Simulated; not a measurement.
# BaTiO3 (Pm-3m): G0W0 against the exchange fraction of its start, part 2 of 2

Wanted: the sensitivity of G0W0 for BaTiO3 (Pm-3m) to the exact-exchange fraction.

G0W0 on a series of starts, plane waves, PAW. Known limits of the many-body steps: not at the basis limit; no spin-orbit coupling; coarse k mesh.

So far. Step 5 (Start PBE with 20 % screened exact exchange): Against the run with 4×4×4 mesh, 268 empty bands, screening to 150 eV, PAW set soft_1 files on PBE with 15 % screened exact exchange, the gap moves by +0.05 eV, while the start moved by +0.29 eV.

### Step 6. Start PBE with 40 % screened exact exchange

This step: G0W0 on PBE, screened, (fraction 0.4, omega 0.2078 1/A), plane waves, PAW; PAW set soft_1.

Input file input.yaml:

```yaml
crystal:
  lattice:
    - [4.006, 0.0, 0.0]
    - [0.0, 4.006, 0.0]
    - [0.0, 0.0, 4.006]
  atoms:
    - { symbol: Ba, position: [0.5, 0.5, 0.5] }
    - { symbol: Ti, position: [0.0, 0.0, 0.0] }
    - { symbol: O, position: [0.5, 0.0, 0.0] }
    - { symbol: O, position: [0.0, 0.5, 0.0] }
    - { symbol: O, position: [0.0, 0.0, 0.5] }
kpoints:
  mp_grid: { grid: [4, 4, 4] }
hamiltonian:
  xc:
    exchange: pbe
    correlation: pbe
    exx: { coeff: 0.4, omega: 0.2078 }
  pseudopotentials: { kind: paw, paw: { folder: soft_1 } }
scf:
  occupations: { method: fixed }
gw:
  n_empty_bands: 268
  ecut_chi: 150.0
  qp_bands: [v2, c2]
  qp_kpoints: band_edges
  screening: { model: contour_deformation }
```

The run is started by

```bash
dft run input.yaml --threads 3 --pin off --max-ram 92160MiB --backend cuda --events-out ev --progress --plain --runs-dir out --devices 1 --max-vram 13GiB
```

Numbers of over 12 decimals in the logs are rounded to 6 here.

Log:

```text
GPUs: using 1 of 1 available (devices: 1).
[...]
GPU FFT provider: cuFFT
GPU libraries: cuBLAS 13.8.2, cuFFT 12.4.0, cuSOLVER 12.3.4
Crystal: 5 atoms, lattice volume = 64.288 Å³
Basis set: ecut = 420 eV, 1237 PW (Γ)
Bands: 25, of which v1, the nominal top of the filled ones, is band 20 counted from 1 (19 counted from 0)
Symmetry: 48 space group operations
[...]
k-points: 10 of 64
[...]
1    21     12.7761   -11.7543    -5.9322   -17.8324  0.7894    12.9223    12.9220  root
     1    22     13.7408   -12.9134    -5.9485   -19.0324  0.7752    13.9117    13.9113  root
[...]
9    19      8.5540   -25.9740     4.0959   -22.6128  0.7775     9.2833     9.2887  root
     9    20      8.5540   -25.9740     4.0959   -22.6128  0.7775     9.2833     9.2887  root
     9    21     15.5530   -13.8711    -6.8367   -20.7444  0.7388    15.5897    15.5896  root
     9    22     15.5530   -13.8711    -6.8367   -20.7444  0.7388    15.5897    15.5896  root
[key lines of the parts left out:]
Free energy (F): -10166.153440 eV
Fermi energy:    8.553985 eV
```

Elapsed: 24 s, on 1 × NVIDIA H100 80GB HBM3 (shared by 6 runs) with 3 threads of AMD EPYC 7R13 (Zen 3), shared host; peak memory 1.4 GiB; 30 s of CPU time.

Numbers from this step:

| Quantity | Value |
| --- | --- |
| bands summed | 288 |
| RPA ε∞ on this mesh (eigenvalues) | 4.157, 4.157, 4.157 |
| plane waves in the screening matrix | 257 |
| G0W0 gap on the mesh | 3.559 eV |
| k of the valence top | -0.5, -0.5, -0.5 |
| k of the conduction bottom | 0, 0, 0 |
| starting gap on the mesh | 4.145 eV |
| least direct G0W0 gap on the computed points | 3.692 eV |

Against the run with 4×4×4 mesh, 268 empty bands, screening to 150 eV, PAW set soft_1 files on PBE with 20 % screened exact exchange, the gap moves by +0.19 eV, while the start moved by +1.26 eV.

### Step 7. Start PBE with 60 % screened exact exchange

This step: G0W0 on PBE, screened, (fraction 0.6, omega 0.2078 1/A), plane waves, PAW; PAW set soft_1.

input.yaml: that of step 6 with these lines changed.

```diff
@@ -17,3 +17,3 @@
     correlation: pbe
-    exx: { coeff: 0.4, omega: 0.2078 }
+    exx: { coeff: 0.6, omega: 0.2078 }
   pseudopotentials: { kind: paw, paw: { folder: soft_1 } }
```

Log:

```text
GPUs: using 1 of 1 available (devices: 1).
[...]
GPU FFT provider: cuFFT
GPU libraries: cuBLAS 13.8.2, cuFFT 12.4.0, cuSOLVER 12.3.4
Crystal: 5 atoms, lattice volume = 64.288 Å³
Basis set: ecut = 420 eV, 1237 PW (Γ)
Bands: 25, of which v1, the nominal top of the filled ones, is band 20 counted from 1 (19 counted from 0)
Symmetry: 48 space group operations
[...]
k-points: 10 of 64
[...]
1    21     13.2692   -11.2817    -5.5522   -16.4234  0.8161    12.8599    12.8586  root
     1    22     14.2603   -12.3496    -5.5988   -17.5437  0.8040    13.8570    13.8556  root
[...]
9    19      7.6280   -26.0307     3.7933   -23.6352  0.8049     9.0118     9.0259  root
     9    20      7.6280   -26.0307     3.7933   -23.6352  0.8049     9.0118     9.0259  root
     9    21     16.2360   -13.4624    -6.3564   -19.1605  0.7717    15.5826    15.5777  root
     9    22     16.2360   -13.4624    -6.3564   -19.1605  0.7717    15.5826    15.5777  root
[key lines of the parts left out:]
Free energy (F): -10169.846233 eV
Fermi energy:    7.627981 eV
```

It took 23 s on 1 × NVIDIA H100 80GB HBM3 (shared by 6 runs) with 3 threads; peak memory 1.5 GiB.

This step gave:

```
bands summed                                 : 288
RPA ε∞ on this mesh (eigenvalues)            : 3.500, 3.500, 3.500
plane waves in the screening matrix          : 257
G0W0 gap on the mesh                         : 3.764 eV
k of the valence top                         : -0.5, -0.5, -0.5
k of the conduction bottom                   : 0, 0, 0
starting gap on the mesh                     : 5.553 eV
least direct G0W0 gap on the computed points : 3.910 eV
```

Against the run with 4×4×4 mesh, 268 empty bands, screening to 150 eV, PAW set soft_1 files on PBE with 40 % screened exact exchange, the gap moves by +0.21 eV, while the start moved by +1.41 eV.

### Step 8. The series

All with 4×4×4 mesh, 268 empty bands, screening to 150 eV, PAW set soft_1 files. The hybrids mix exact exchange into PBE, at short range alone; the row at zero is PBE. Times are wall times on 1 × NVIDIA H100 80GB HBM3 (shared by 6 runs) with 3 threads of AMD EPYC 7R13 (Zen 3), shared host, good to a factor of about two.

```csv
exact-exchange fraction,starting gap (eV),G0W0 gap (eV),shift (eV),mean RPA ε∞,time
0,1.79,3.16,+1.36,7.00,8.5 s
0.1,2.32,3.26,+0.95,5.94,20 s
0.15,2.60,3.32,+0.72,5.53,30 s
0.2,2.89,3.36,+0.48,5.18,22 s
0.4,4.14,3.56,−0.59,4.16,24 s
0.6,5.55,3.76,−1.79,3.50,23 s
```

How the two edges are built up, in eV (the quasiparticle level is the starting level plus Σx plus Σc less Vxc):

```csv
run,edge,start,Σx,Σc,Vxc,Z,QP
PBE,valence top,10.24,-25.85,4.77,-20.77,0.71,9.93
PBE,conduction bottom,12.03,-12.63,-6.60,-20.28,0.73,13.08
PBE with 60 % screened exact exchange,valence top,7.63,-26.03,3.79,-23.64,0.80,9.03
PBE with 60 % screened exact exchange,conduction bottom,13.18,-11.15,-5.48,-16.24,0.82,12.79
```

For a hybrid start, Vxc holds its share of exact exchange.

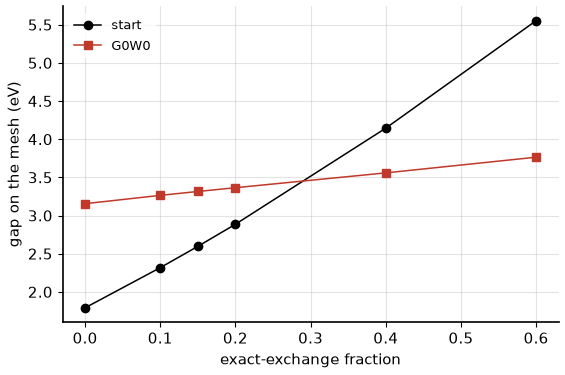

Starting and G0W0 gaps against the exact-exchange fraction.

### Step 9. What came out

```json
{
 "PBE": "start 1.79 eV, G0W0 3.16 eV",
 "PBE with 10 % screened exact exchange": "start 2.32 eV, G0W0 3.26 eV",
 "PBE with 15 % screened exact exchange": "start 2.60 eV, G0W0 3.32 eV",
 "PBE with 20 % screened exact exchange": "start 2.89 eV, G0W0 3.36 eV",
 "PBE with 40 % screened exact exchange": "start 4.14 eV, G0W0 3.56 eV",
 "PBE with 60 % screened exact exchange": "start 5.55 eV, G0W0 3.76 eV",
 "known limits": "not at the basis limit; no spin-orbit coupling; coarse k mesh"
}
```

In words: From 0 to 0.6 the starting gap changes by +3.76 eV and the G0W0 gap by +0.61 eV, while the mean ε∞ goes from 7.00 to 3.50. The correction changes sign near 0.29, where start and G0W0 agree at about 3.45 eV. Against experiment, by G0W0@PBE: the gap of 3.16 eV lies −0.12 eV from the measured 3.28 eV (optical, 2024); the gap of 3.16 eV lies −0.04 eV from the measured 3.2 eV (optical, 2024). An exciton line or allowed optical edge lies below the quasiparticle gap by the binding energy; a forbidden edge can push the onset above it. The fundamental gap at the top of the series is 3.76 eV. These are gaps on a coarse mesh. The calculation has static nuclei and no excitons; a measured gap holds zero-point and thermal motion, which mostly lowers it. Bands and cutoff are finite, so the gap is not at the basis limit. The miss can reach some tenths of an eV and take either sign; the mesh is an error of its own. The 4×4×4 mesh is coarse for this cell (its supercell is 16 Å along the shortest edge). The RPA ε∞ on it, from the PBE start, is 7.00; such meshes misread the long-range screening, most where the gap is narrow. This is the ideal cubic cell; many perovskites, halides above all, are cubic only on average, and local tilts or off-centring can widen the gap. The many-body steps are scalar-relativistic: spin-orbit coupling is not in them.

[Paths, hosts, dates, memory and timing lines, banners, echoed tables and standing remarks are left out of the program output.]

[Logs are printed without paths, hosts, clocks, repeated set-up lines and the standing remarks that a program may print on its own settings, such as how far it seeks lower states.]

[Runs of the session that timed out or met a known fault of the program may be left out.]

[Cells called generated may have been cut or substituted from an entry of the Crystallography Open Database or the Materials Project.]

[Hosts, paths, dates, database ids (printed as entryN), source tags and the programs' standing remarks are cut or masked in the printed files.]
